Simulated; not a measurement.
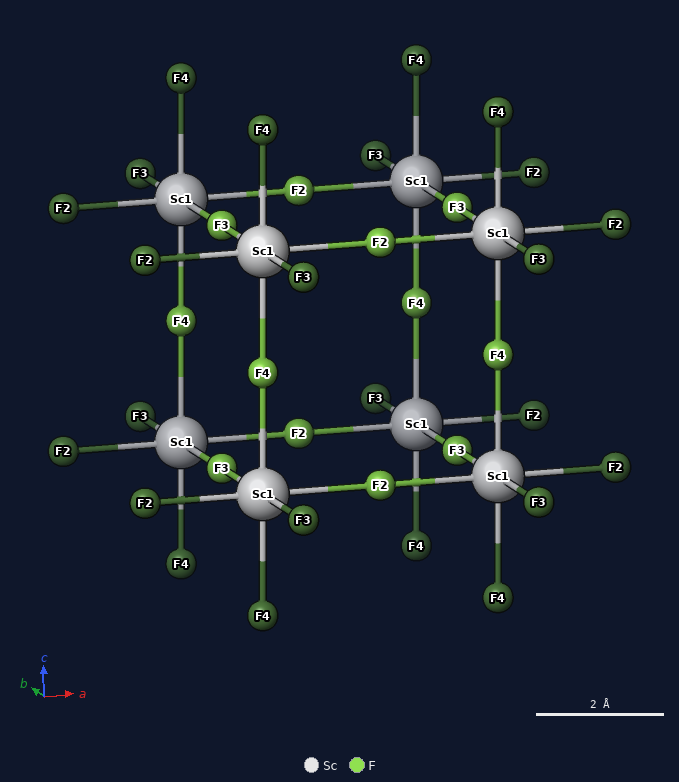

Figure 1. The structure as given in the input (ball-and-stick view of the cell of the calculation, seen slightly off an axis; neighbours outside the cell are drawn fainter; atoms are numbered from 1 in the order of the input).

## Phonon calculation of ScF3

The run: phonon calculation of ScF3 (Pm-3m, 4 atoms in the cell). Method and program: DFT, PBEsol, PAW with the program's default frozen-core files, scalar-relativistic; harmonic phonons by finite displacements, no spin polarisation.

The structure derives from an entry of the Crystallography Open Database. It belongs to a series of runs on one base structure; here: zone-centre phonons by PAW under 7 GPa. Figures and captions count atoms from 1; the log counts them from 0 in places.

### Input file
```yaml
crystal:
  lattice:
    - [2.78362218273, 1.60712501652, 2.27323423924]
    - [-2.78362218273, 1.60712501652, 2.27323423924]
    - [0.0, -3.21425003305, 2.27323423924]
  atoms:
    - { symbol: Sc, position: [0.0, 0.0, 0.0] }
    - { symbol: F, position: [0.5, 0.0, 1.0] }
    - { symbol: F, position: [1.0, 0.5, 0.0] }
    - { symbol: F, position: [0.0, 1.0, 0.5] }
kpoints:
  mp_grid: { grid: [6, 6, 6] }
scf:
  occupations: { method: fixed }
hamiltonian:
  xc: pbesol
  pseudopotentials: { kind: paw }
phonons:
  supercell: [1, 1, 1]
```

Machine: 1 thread of Intel Xeon (Sapphire Rapids), 64 GiB of memory available, shared host.

Launched with:
```bash
dft run input.yaml --threads 1 --pin off --max-ram 3072MiB --backend cpu --events-out ev --progress --plain --runs-dir out
```

### Log
```
Engine: dft, x86_64-unknown-linux-gnu
Pseudopotentials: kind: paw
Pseudopotential: Sc, paw, valence charge 11, recommended cutoff 420 eV (normal), Sc.paw
Pseudopotential: F, paw, valence charge 7, recommended cutoff 420 eV (normal), F.paw
Functional definition: PBEsol
  exchange = pbesol_x
  correlation = pbesol_c
Crystal: 4 atoms, lattice volume = 61.018 Å³
Basis set: ecut = 420 eV, 1213 PW (Γ), exchange–correlation on 54×54×54 points (8 copies of the dense FFT grid, shifted against one another)
Bands: 20, of which v1, the nominal top of the filled ones, is band 16 counted from 1 (15 counted from 0)
Symmetry: 12 space group operations
k-points: 32 of 216
Non-local potential: Sc, projectors of the file, l = 0: 3, l = 1: 2, l = 2: 3, l = 3: 1
Non-local potential: F, projectors of the file, l = 0: 2, l = 1: 2, l = 2: 1
PAW form: soft (Blöchl's): semilocal exchange-correlation on the pseudo side does not see the compensation charge
PAW frozen core: Sc, regenerated for the run's functional, and the local potential with it (the file was generated under x = pbe(κ = 0.804, μ = 0.2195149727645171), c = pbe(β = 0.06672455060314922))
PAW frozen core: F, regenerated for the run's functional, and the local potential with it (the file was generated under x = pbe(κ = 0.804, μ = 0.2195149727645171), c = pbe(β = 0.06672455060314922))
PAW one-centre angular grid: Sc, 590 points (default); XC on 64 Gauss nodes
PAW one-centre angular grid: F, 110 points (default); XC on 64 Gauss nodes
Initial density: superposition of atomic densities (neutral atoms: chi_scale 0, normalization atom), corrected by the library's trained network
Initial wavefunctions: pseudopotential atomic-orbital guess
Functional: x = pbesol(κ = 0.804, μ = 0.12345679012345678), c = pbesol(β = 0.046)
SCF iter   1: F=—  HF=-4520.131408 eV  |F-HF|=—  |Δ(HF+E_count)|=         —  Δρ=1.33e-2  dr2=6.58e-2  ethr=1.77e-3  ⟨swp⟩=3.6  Hψ=2652  notcnv=0  defer=39
preconditioner: auto → Resta (q_TF=auto, 2.450 Å⁻¹)  ε∞=3.2  [insulator: Δε(μ)=6.372 eV  Ē_g=17.512 eV  n_scr=18 (ndim 8)  ℏωp=26.0 eV  f_vac=0.279  ε∞_Penn≈3.2]
SCF iter   2: F=—  HF=-4520.113720 eV  |F-HF|=—  |Δ(HF+E_count)|=   1.77e-2  Δρ=3.05e-3  dr2=2.80e-3  ethr=2.06e-4  ⟨swp⟩=2.0  Hψ=1256  notcnv=0  defer=48
SCF iter   3: F=—  HF=-4520.113026 eV  |F-HF|=—  |Δ(HF+E_count)|=   6.94e-4  Δρ=8.65e-4  dr2=2.67e-4  ethr=8.76e-6  ⟨swp⟩=2.0  Hψ=1012  notcnv=0  defer=55
SCF iter   4: F=—  HF=-4520.113060 eV  |F-HF|=—  |Δ(HF+E_count)|=   3.41e-5  Δρ=1.67e-4  dr2=1.52e-5  ethr=8.34e-7  ⟨swp⟩=2.0  Hψ=1225  notcnv=0  defer=55
SCF iter   5: F=—  HF=-4520.112590 eV  |F-HF|=—  |Δ(HF+E_count)|=   4.70e-4  Δρ=3.37e-5  dr2=4.75e-7  ethr=4.76e-8  ⟨swp⟩=2.0  Hψ=1086  notcnv=0  defer=2
SCF iter   6: F=—  HF=-4520.112591 eV  |F-HF|=—  |Δ(HF+E_count)|=   1.08e-6  Δρ=7.52e-6  dr2=6.50e-8  ethr=1.48e-9  ⟨swp⟩=2.9  Hψ=1256  notcnv=0
SCF iter   7: F=—  HF=-4520.112591 eV  |F-HF|=—  |Δ(HF+E_count)|=   6.85e-8  Δρ=3.17e-6  dr2=2.97e-9  ethr=2.03e-10  ⟨swp⟩=2.2  Hψ=1002  notcnv=0
SCF iter   8: F=-4520.112591 eV  HF=-4520.112591 eV  |F-HF|=1.40e-10  |Δ(HF+E_count)|=   5.60e-9  Δρ=3.98e-7  dr2=4.86e-11  ethr=1.00e-12  ⟨swp⟩=4.4  Hψ=3229  notcnv=0
SCF 1 converged in 8 iterations: F = -4520.112591 eV  dr2 = 4.86e-11
  greatest PAW one-centre occupation: 0.998 electrons in one spin orbital (limit 2), on the Sc atom at site 0 (counted from 0), in its partial waves of l = 0
Symmetry: 2 space group operations
k-points: 68 of 216 (time reversal used)
Initial density: handed on by an earlier stage of this run
Initial wavefunctions: those handed on with the density
iter 1 solved again at ethr=1.18e-7 eV; its pass at ethr=3.10e-3 eV (dr2=3.78e-5 eV) is discarded
SCF iter   1: F=—  HF=-4520.113051 eV  |F-HF|=—  |Δ(HF+E_count)|=         —  Δρ=2.88e-4  dr2=5.02e-5  ethr=1.18e-7  ⟨swp⟩=2.0  Hψ=6416  notcnv=0  defer=122
preconditioner: auto → Resta (q_TF=auto, 2.450 Å⁻¹)  ε∞=3.2  [insulator: Δε(μ)=6.584 eV  Ē_g=17.637 eV  n_scr=18 (ndim 8)  ℏωp=26.0 eV  f_vac=0.281  ε∞_Penn≈3.2]
SCF iter   2: F=—  HF=-4520.112559 eV  |F-HF|=—  |Δ(HF+E_count)|=   4.93e-4  Δρ=1.26e-4  dr2=8.84e-6  ethr=1.18e-7  ⟨swp⟩=2.0  Hψ=2234  notcnv=0  defer=68
SCF iter   3: F=—  HF=-4520.112554 eV  |F-HF|=—  |Δ(HF+E_count)|=   4.13e-6  Δρ=3.36e-5  dr2=4.33e-7  ethr=2.76e-8  ⟨swp⟩=2.1  Hψ=2056  notcnv=0  defer=14
SCF iter   4: F=—  HF=-4520.112555 eV  |F-HF|=—  |Δ(HF+E_count)|=   4.71e-7  Δρ=1.52e-5  dr2=8.59e-8  ethr=1.35e-9  ⟨swp⟩=2.0  Hψ=2171  notcnv=0  defer=7
SCF iter   5: F=—  HF=-4520.112555 eV  |F-HF|=—  |Δ(HF+E_count)|=   2.04e-8  Δρ=2.68e-6  dr2=2.39e-9  ethr=2.69e-10  ⟨swp⟩=2.0  Hψ=1972  notcnv=0  defer=7
SCF iter   6: F=—  HF=-4520.112555 eV  |F-HF|=—  |Δ(HF+E_count)|=   1.54e-9  Δρ=5.97e-7  dr2=1.09e-10  ethr=7.46e-12  ⟨swp⟩=3.0  Hψ=2585  notcnv=0  defer=7
SCF iter   7: F=—  HF=-4520.112555 eV  |F-HF|=—  |Δ(HF+E_count)|=  1.73e-10  Δρ=1.28e-7  dr2=6.89e-12  ethr=1.00e-12  ⟨swp⟩=1.8  Hψ=1546  notcnv=0  defer=7
SCF iter   8: F=-4520.112555 eV  HF=-4520.112555 eV  |F-HF|=0.00e0  |Δ(HF+E_count)|=  1.91e-11  Δρ=3.95e-8  dr2=5.47e-13  ethr=1.00e-12  ⟨swp⟩=5.0  Hψ=5457  notcnv=0
SCF 2 converged in 8 iterations: F = -4520.112555 eV  dr2 = 5.47e-13
iter 1 solved again at ethr=2.15e-8 eV; its pass at ethr=3.10e-3 eV (dr2=6.89e-6 eV) is discarded
SCF iter   1: F=—  HF=-4520.113032 eV  |F-HF|=—  |Δ(HF+E_count)|=         —  Δρ=1.64e-4  dr2=4.47e-6  ethr=2.15e-8  ⟨swp⟩=3.0  Hψ=6692  notcnv=0  defer=70
SCF iter   2: F=—  HF=-4520.112556 eV  |F-HF|=—  |Δ(HF+E_count)|=   4.76e-4  Δρ=8.68e-5  dr2=1.50e-6  ethr=1.40e-8  ⟨swp⟩=2.0  Hψ=2312  notcnv=0  defer=67
SCF iter   3: F=—  HF=-4520.112557 eV  |F-HF|=—  |Δ(HF+E_count)|=   7.77e-7  Δρ=4.04e-5  dr2=5.95e-7  ethr=4.67e-9  ⟨swp⟩=2.0  Hψ=2134  notcnv=0  defer=8
SCF iter   4: F=—  HF=-4520.112557 eV  |F-HF|=—  |Δ(HF+E_count)|=   1.49e-7  Δρ=7.00e-6  dr2=1.38e-8  ethr=1.86e-9  ⟨swp⟩=2.0  Hψ=1971  notcnv=0  defer=8
SCF iter   5: F=—  HF=-4520.112557 eV  |F-HF|=—  |Δ(HF+E_count)|=   4.82e-9  Δρ=3.01e-6  dr2=2.06e-9  ethr=4.33e-11  ⟨swp⟩=2.4  Hψ=2244  notcnv=0  defer=8
SCF iter   6: F=—  HF=-4520.112557 eV  |F-HF|=—  |Δ(HF+E_count)|=   2.21e-9  Δρ=4.67e-7  dr2=9.37e-11  ethr=6.44e-12  ⟨swp⟩=2.1  Hψ=1956  notcnv=0  defer=8
SCF iter   7: F=—  HF=-4520.112557 eV  |F-HF|=—  |Δ(HF+E_count)|=  1.35e-10  Δρ=9.63e-8  dr2=6.83e-12  ethr=1.00e-12  ⟨swp⟩=2.0  Hψ=1590  notcnv=0  defer=8
SCF iter   8: F=-4520.112557 eV  HF=-4520.112557 eV  |F-HF|=0.00e0  |Δ(HF+E_count)|=  1.27e-11  Δρ=5.24e-8  dr2=9.61e-13  ethr=1.00e-12  ⟨swp⟩=5.0  Hψ=5445  notcnv=0
SCF 3 converged in 8 iterations: F = -4520.112557 eV  dr2 = 9.61e-13
Symmetry: 1 space group operations
k-points: 112 of 216 (time reversal used)
iter 1 solved again at ethr=2.66e-8 eV; its pass at ethr=3.10e-3 eV (dr2=8.51e-6 eV) is discarded
SCF iter   1: F=—  HF=-4520.113056 eV  |F-HF|=—  |Δ(HF+E_count)|=         —  Δρ=1.31e-4  dr2=2.86e-6  ethr=2.66e-8  ⟨swp⟩=3.0  Hψ=10777  notcnv=0  defer=124
SCF iter   2: F=—  HF=-4520.112580 eV  |F-HF|=—  |Δ(HF+E_count)|=   4.76e-4  Δρ=6.75e-5  dr2=8.77e-7  ethr=8.95e-9  ⟨swp⟩=2.2  Hψ=3911  notcnv=0  defer=111
SCF iter   3: F=—  HF=-4520.112580 eV  |F-HF|=—  |Δ(HF+E_count)|=   1.94e-7  Δρ=3.10e-5  dr2=3.53e-7  ethr=2.74e-9  ⟨swp⟩=2.0  Hψ=3488  notcnv=0  defer=111
SCF iter   4: F=—  HF=-4520.112580 eV  |F-HF|=—  |Δ(HF+E_count)|=   7.52e-8  Δρ=6.04e-6  dr2=1.58e-8  ethr=1.10e-9  ⟨swp⟩=2.0  Hψ=3242  notcnv=0  defer=111
SCF iter   5: F=—  HF=-4520.112580 eV  |F-HF|=—  |Δ(HF+E_count)|=   3.07e-9  Δρ=1.95e-6  dr2=1.98e-9  ethr=4.95e-11  ⟨swp⟩=2.7  Hψ=4019  notcnv=0  defer=111
SCF iter   6: F=—  HF=-4520.112580 eV  |F-HF|=—  |Δ(HF+E_count)|=   1.45e-9  Δρ=4.55e-7  dr2=1.11e-10  ethr=6.19e-12  ⟨swp⟩=2.0  Hψ=3197  notcnv=0  defer=111
SCF iter   7: F=—  HF=-4520.112580 eV  |F-HF|=—  |Δ(HF+E_count)|=  1.84e-10  Δρ=1.12e-7  dr2=8.78e-12  ethr=1.00e-12  ⟨swp⟩=2.2  Hψ=2680  notcnv=0  defer=111
SCF iter   8: F=-4520.112580 eV  HF=-4520.112580 eV  |F-HF|=0.00e0  |Δ(HF+E_count)|=  1.82e-11  Δρ=5.74e-8  dr2=1.25e-12  ethr=1.00e-12  ⟨swp⟩=5.0  Hψ=9017  notcnv=0
SCF 4 converged in 8 iterations: F = -4520.112580 eV  dr2 = 1.25e-12
SCF converged after 8 iterations
Free energy (F): -4520.112591 eV
Harris-Foulkes:  -4520.112591 eV  (|F-HF|=1.40e-10)
Internal energy: -4520.112591 eV  (E = F + TS)
E sigma→0 (E₀):  -4520.112591 eV
Fermi energy:    0.158187 eV
--- Per-component energies (eV) ---
  E_band       = -374.229831
  E_kinetic    = 884.150335
  E_local      = -3321.349946  (includes V_loc(G=0)·N_el)
  E_nonlocal   = 300.044921
  E_hartree    = 1254.588404
  E_xc         = -340.950231
  E_vxc        = -435.002201  (∫ρ·V_xc dr)
  E_paw        = -1511.974765  (= ΣΔE_a)
  E_vpaw       = -311.255810  (= ΣTr[D̂ρ^β])
  E_aug_tail   = 0.006111  (compensation charges beyond the density's cutoff)
  E_ewald      = -1784.883774
  E_core_change = 0.256353  (= ΣΔE_core)
  E_smearing   = -0.000000  (= −TS)
  E_closure    = 0.000000  (closes the sum)
  Σ components = -4520.112591   (vs F -4520.112591, Δ=0.00e0)
--- Forces (eV/Å), atoms counted from 1 ---
  atom   1  Sc     0.00000000     0.00000000     0.00000000
  atom   2  F      0.00000000     0.00000000    -0.00000000
  atom   3  F      0.00000000     0.00000000     0.00000000
  atom   4  F      0.00000000    -0.00000000     0.00000000
  max |Σ_I F_I| component: 2.10e-29 eV/Å
--- Band table (eV; the first three rows and the last of 32) ---
  k-point 0: bands = ["-45.1348", "-23.9731", "-23.9730", "-23.9730", "-19.8872", "-19.6184", "-19.6184", "-1.5630", "-1.5626", "-1.5626", "-0.4778", "-0.4778", "-0.4772", "-0.3733", "-0.3728", "-0.3728", "6.7422", "6.7422", "6.7422", "8.2425"]
  k-point 1: bands = ["-45.1331", "-24.1441", "-23.9715", "-23.9715", "-19.8241", "-19.6167", "-19.3779", "-1.8548", "-1.5313", "-1.5311", "-0.7048", "-0.5932", "-0.5931", "-0.5119", "-0.3979", "-0.3973", "6.7536", "6.9949", "6.9949", "8.6019"]
  k-point 2: bands = ["-45.1297", "-24.4386", "-23.9685", "-23.9685", "-19.7957", "-19.6135", "-18.8324", "-2.6188", "-1.4333", "-1.4331", "-1.0685", "-0.8897", "-0.8897", "-0.5794", "-0.4025", "-0.4018", "6.7765", "7.4982", "7.4983", "8.7087"]
  k-point 31: bands = ["-45.1148", "-24.5533", "-24.5531", "-24.5531", "-18.5497", "-18.5497", "-18.5496", "-3.0104", "-3.0104", "-2.9909", "-2.3023", "-2.3019", "-2.3019", "0.1582", "0.1582", "0.1582", "8.5530", "8.5530", "8.5533", "11.7209"]
--- Phonons: 3 displaced members + reference (amplitude 0.0025 Å, Σ member SCF iterations 24) ---
  symmetry images taken by strict's conditions (phonons.symmetry_images: auto; settled by no image being taken that strict refuses)
  ASR residual: 2.025e-3 → 0.000e0 eV/Å²; symmetrization residual: 1.704e-4 eV/Å²
  largest component of a force at the reference: 2.9e-29 eV/Å
  ASR residual per site (eV/Å²): 2.02e-3 5.51e-4 5.51e-4 6.89e-4
  Γ frequencies (cm⁻¹): 0.00 0.00 0.00 97.94 98.11 98.11 165.52 165.52 165.59 542.26 542.26 542.31
  density of states and harmonic sums: on the 16×16×16 q-mesh, interpolated from the force constants of a 1×1×1 supercell (no non-analytic term)
  largest difference from the sums on the solved wave vectors: F 4.17e-1 eV, S 6.75e-4 and C_V 2.58e-4 eV/K
  zero-point energy: 0.174504 eV/cell   skipped modes (ω ≤ 0): 3   left out of the sums: 6.10e-5 of the cell's modes: C_V's classical limit lies that fraction below 3 k_B per atom; for a crystal, a wire or a layer, F and S can be off by more, and a phonons.interpolated_qmesh denser along its periods is the remedy for the sampling
```

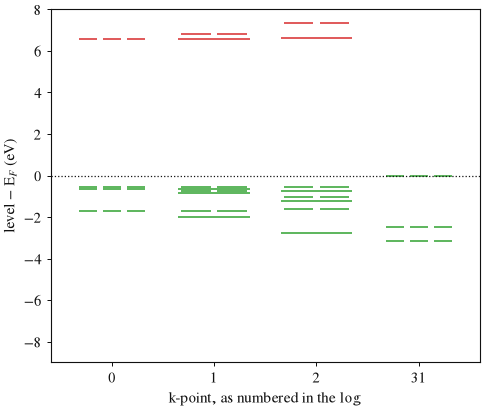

Figure 2. Kohn–Sham levels near the Fermi level (dotted) at the few k-points that the log prints; levels within 0.02 eV of each other stand side by side. Among these points the highest filled and lowest empty levels are 6.58 eV apart, which is the gap on the mesh.

### Results in brief

| quantity | value |
| --- | --- |
| outcome | converged |
| space group (tolerance 0.01 Å) | Pm-3m (221) |
| electrons treated | 32 |
| free energy | −4520.1126 eV |
| Fermi energy | 0.158 eV |
| gap on the k-point mesh | 6.58 eV |
| largest force (length of the vector) | under 0.001 eV/Å |
| wall time | 21 s |
| peak memory | 0.48 GiB |
